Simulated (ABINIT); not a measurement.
## HfS2 (P-3m1): how ε∞ follows the gap

The empty bands of HfS2 (P-3m1) are shifted up rigidly by Δ, and ε∞ along x is computed for each shift. x, y and z are the Cartesian axes of the input cell.

Cell: a, b, c = 3.640, 3.640, 6.056 Å (primitive vectors), 3 atoms.

Method: ABINIT 10.8.3, PBE, independent particles, k-mesh 12×12×6, Lorentzian half width 0.04 eV.

Launch of the response step: `optic optic.abi`. The series took 7.3 min in all, its band step included, on 4 threads of AMD EPYC (Zen 3) (shared host).

```tsv
Δ (eV)	ε∞ along x
0.00	?
0.40	9.347
0.80	8.638
1.20	8.055
1.60	7.566
2.00	7.148
```

With one effective transition at E₀ and fixed dipole strength, ε∞ − 1 = A/(E₀ + Δ), so 1/(ε∞ − 1) is linear in Δ.

Working, on the rows shown:

| x = Δ (eV) | y = 1/(ε∞ − 1) |
| --- | --- |
| 0.4 | 0.119804 |
| 0.8 | 0.130924 |
| 1.2 | 0.141743 |
| 1.6 | 0.1523 |
| 2 | 0.162655 |

Means: x̄ = 1.2, ȳ = 0.14149. Σ(x − x̄)(y − ȳ) = 0.04283, Σ(x − x̄)² = 1.6. Slope = 0.04283 / 1.6 = 0.02677; intercept = ȳ − slope · x̄ = 0.10936. Turned back into ε∞ along x, the line misses the rows shown by at most 0.018.

Problem. What does the fit predict for the withheld row, and how well does it do?

Solution. At x = 0 the line gives y = 0.10936, that is 10.144. The run gave 10.235, so the extrapolation is off by 0.091, 3 % of the range in the table.

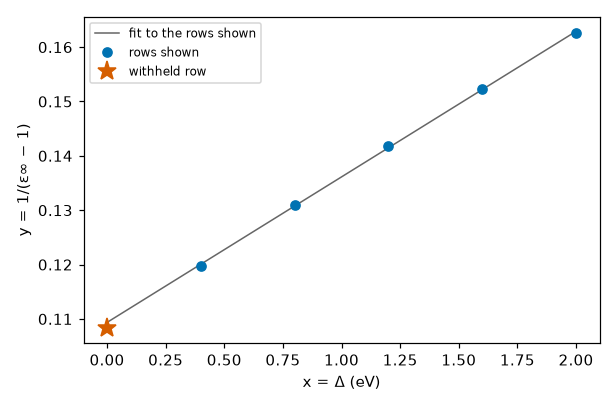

Refitted with all rows, the slope is 0.02715 and the intercept 0.1088. These give E₀ = intercept/slope = 4.0 eV, far above the least direct gap of 1.94 eV: most of the screening comes from transitions well over the edge. Over the first step ε∞ falls by 22 % per eV. Excitons are left out and so are local fields; PBE gaps are as a rule too small. The values come from a sum over the points of one k-mesh and carry its error, which grows as the direct gap shrinks. Spin-orbit coupling is left out.

[Logs are printed without paths, hosts, clocks, repeated set-up lines and the standing remarks that a program may print on its own settings, such as how far it seeks lower states.]
